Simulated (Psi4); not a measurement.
**BrF (bromine fluoride): M06-L/cc-pVTZ**

What is the energy change on altering one bond length of BrF (bromine fluoride) at M06-L/cc-pVTZ? 

The results are computed with Psi4 1.11.

2 further runs of the same task are left out: 2 that didn't finish.

**Experimental background.**

From NIST CCCBDB, for the gas: dipole moment 1.42 D.

The runs below are set against these values where they give the same quantity.

### Step 1. The structure to begin with

BrF: 2 atoms, total charge 0, spin state singlet. As SMILES, `FBr`. The shape is that of a PBE0-D4/def2-TZVP optimisation.

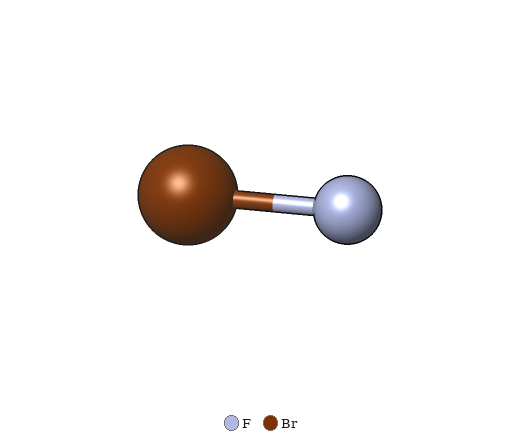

Viewed from a chosen angle; fluorine light blue, bromine brown.

### Step 2. Energy and forces at M06-L/cc-pVTZ

The input, job.in:

```
memory 2200 mb

molecule m {
  0 1
  F      0.000000     0.000000     0.023210
  Br     0.000000     0.000000     1.776730
  symmetry c1
}

set puream true
set e_convergence 1e-09
set d_convergence 1e-08
set scf_type pk
set dft_radial_points 99
set dft_spherical_points 590

e, wfn = gradient("m06-l/cc-pVTZ", return_wfn=True)
oeprop(wfn, "MULLIKEN_CHARGES", "QUADRUPOLE", "DIPOLE", title="M06-L")
print_variables()
```

Command:

```console
$ psi4 -i job.in -o job.out -n 1
```

job.out:

```text
[...]
  Running in c1 symmetry.
[...]
  Nuclear repulsion =   95.060690132447888
[...]
  Multiplicity = 1
[...]
  Nalpha       = 22
  Nbeta        = 22
[...]
    Number of basis functions: 73
[...]
   @RKS iter   1: -2673.68248017604765   -1.35504e+00   1.55925e-02 ADIIS/DIIS
[...]
   @RKS iter  10: -2673.90505392613022   -2.91038e-11   6.27645e-09 DIIS
[...]
    Orbital Energies [Eh]
    ---------------------
    Doubly Occupied:
       1A   -482.201689     2A    -62.455714     3A    -56.164390
       4A    -56.156675     5A    -56.156675     6A    -24.531127
       7A     -8.765894     8A     -6.548042     9A     -6.520887
      10A     -6.520887    11A     -2.617135    12A     -2.611176
      13A     -2.611176    14A     -2.591060    15A     -2.591060
      16A     -1.184423    17A     -0.748339    18A     -0.473831
      19A     -0.414397    20A     -0.414397    21A     -0.276928
      22A     -0.276928
[...]
  @RKS Final Energy: -2673.90505392613022
   => Energetics <=
    Nuclear Repulsion Energy =             95.0606901324478883
    One-Electron Energy =               -3910.0365149322656180
    Two-Electron Energy =                1242.7590047542139473
    DFT Exchange-Correlation Energy =    -101.6882338805261412
    Empirical Dispersion Energy =           0.0000000000000000
    VV10 Nonlocal Energy =                  0.0000000000000000
    Total Energy =                      -2673.9050539261302220
[...]
  -Total Gradient:
     Atom            X                  Y                   Z
    ------   -----------------  -----------------  -----------------
       1        0.000000000000     0.000000000000     0.007619853583
       2       -0.000000000000     0.000000000001    -0.007732150498
[...]
 Multipole Moments:
 ------------------------------------------------------------------------------------
     Multipole            Electronic (a.u.)      Nuclear  (a.u.)        Total (a.u.)
 ------------------------------------------------------------------------------------
 L = 1.  Multiply by 2.5417464519 to convert [e a0] to [Debye]
 Dipole X            :          0.0000000            0.0000000            0.0000000
 Dipole Y            :          0.0000000            0.0000000            0.0000000
 Dipole Z            :          2.0699815           -1.5337389            0.5362426
 Magnitude           :                                                    0.5362426
 L = 2.  Multiply by 1.3450342976 to convert [e a0^2] to [Debye ang]
 Quadrupole XX       :        -17.1543153            0.0000000          -17.1543153
 Quadrupole XY       :          0.0000000            0.0000000            0.0000000
[...]
  Mulliken Charges: (a.u.)
   Center  Symbol    Alpha    Beta     Spin     Total
       1     F     4.64470  4.64470  0.00000 -0.28940
       2    BR    17.35530 17.35530  0.00000  0.28940
   Total alpha = 22.00000, Total beta = 22.00000, Total charge =  0.00000
  Variable Map:
  ----------------------------------------------------------------------------
  "CURRENT ENERGY"              =>   -2673.905053926130
  "CURRENT REFERENCE ENERGY"    =>   -2673.905053926130
  "DD SOLVATION ENERGY"         =>       0.000000000000
  "DFT FUNCTIONAL TOTAL ENERGY" =>   -2673.905053926130
[...]
```

Run time: 2.2 min. Hardware: 1 thread of Intel Xeon at 2.50GHz (Skylake/Cascade Lake), shared host; peak memory 1.6 GiB.

### Step 3. The distorted shape: a single-point energy at M06-L/cc-pVTZ

The input, run.py:

```python
import numpy as np
from ase.calculators.psi4 import Psi4
from ase import Atoms

a = Atoms(['F', 'Br'], positions=[
    [0.000000, 0.000000, -0.853570],
    [0.000000, 0.000000, 1.776730],
])
calc = Psi4(atoms=a, method='m06-l', basis='cc-pVTZ', memory='2200MB', num_threads=1, charge=0, multiplicity=1, label='calc', reference='rks')
calc.psi4.set_options({'puream': True, 'e_convergence': 1e-09, 'd_convergence': 1e-08, 'scf_type': 'pk', 'dft_radial_points': 99, 'dft_spherical_points': 590})
a.calc = calc

print(f'energy: {a.get_potential_energy():.6f} eV')
```

Command:

```console
$ python run.py
```

calc.dat:

```text
[...]
  Running in c1 symmetry.
[...]
  Nuclear repulsion =   63.373311546610658
[...]
  Multiplicity = 1
[...]
  Nalpha       = 22
  Nbeta        = 22
[...]
    Number of basis functions: 73
[...]
   @RKS iter   1: -2673.51227851915019   -1.49456e+00   1.60096e-02 DIIS/ADIIS
[...]
   @RKS iter  13: -2673.81153141052800   -1.43245e-10   5.24304e-09 DIIS
[...]
    Orbital Energies [Eh]
    ---------------------
    Doubly Occupied:
       1A   -482.231579     2A    -62.485160     3A    -56.194268
       4A    -56.186106     5A    -56.186106     6A    -24.511567
       7A     -8.793012     8A     -6.575844     9A     -6.547827
      10A     -6.547827    11A     -2.644675    12A     -2.638517
      13A     -2.638517    14A     -2.617928    15A     -2.617928
      16A     -1.092139    17A     -0.774555    18A     -0.382018
      19A     -0.344174    20A     -0.344174    21A     -0.320995
      22A     -0.320994
[...]
  @RKS Final Energy: -2673.81153141052800
   => Energetics <=
    Nuclear Repulsion Energy =             63.3733115466106582
    One-Electron Energy =               -3846.2352665295388761
    Two-Electron Energy =                1210.5731387449768590
    DFT Exchange-Correlation Energy =    -101.5227151725766674
    Empirical Dispersion Energy =           0.0000000000000000
    VV10 Nonlocal Energy =                  0.0000000000000000
    Total Energy =                      -2673.8115314105280049
[...]
 Multipole Moments:
 ------------------------------------------------------------------------------------
     Multipole            Electronic (a.u.)      Nuclear  (a.u.)        Total (a.u.)
 ------------------------------------------------------------------------------------
 L = 1.  Multiply by 2.5417464519 to convert [e a0] to [Debye]
 Dipole X            :          0.0000000            0.0000000            0.0000000
 Dipole Y            :         -0.0000000            0.0000000           -0.0000000
 Dipole Z            :          3.4368739           -2.3006258            1.1362481
 Magnitude           :                                                    1.1362481
[...]
```

The script printed:

```text
energy: -72758.117738 eV
```

Run time: 47 s. Hardware: 1 thread of Intel Xeon at 2.50GHz (Skylake/Cascade Lake), shared host; peak memory 1.6 GiB.

### Step 4. Summary of results

At M06-L/cc-pVTZ:

| quantity | value |
| --- | --- |
| first shape: total energy | -2673.90505 Eh |
| first shape: dipole moment | 1.36 D |
| first shape: HOMO energy | -7.54 eV |
| first shape: LUMO energy | -3.91 eV |
| first shape: HOMO–LUMO gap | 3.63 eV |
| first shape: largest force on an atom | 0.398 eV/Å |
| distorted shape: total energy | -2673.81153 Eh |
| distorted shape: dipole moment | 2.89 D |
| distorted shape: HOMO energy | -8.73 eV |
| distorted shape: LUMO energy | -8.20 eV |
| distorted shape: HOMO–LUMO gap | 0.54 eV |
| energy change with the F1–Br2 bond stretched from 1.754 to 2.630 Å | 2.545 eV |

One bond (distorted shape) is far stretched, which a spin-restricted single reference describes badly; a broken-symmetry solution may lie lower. With the F1–Br2 bond stretched from 1.754 to 2.630 Å the energy rises by 2.54 eV (246 kJ/mol). The first shape isn't relaxed at this level, so the change isn't measured from a minimum. A restricted reference can't describe the breaking bond well at this length. The largest force (first shape) is 0.40 eV/Å: the shape isn't a stationary point for this species at this level. The measured dipole moment is 1.42 D (NIST CCCBDB); the computed value is 0.06 D (4 %) too low.
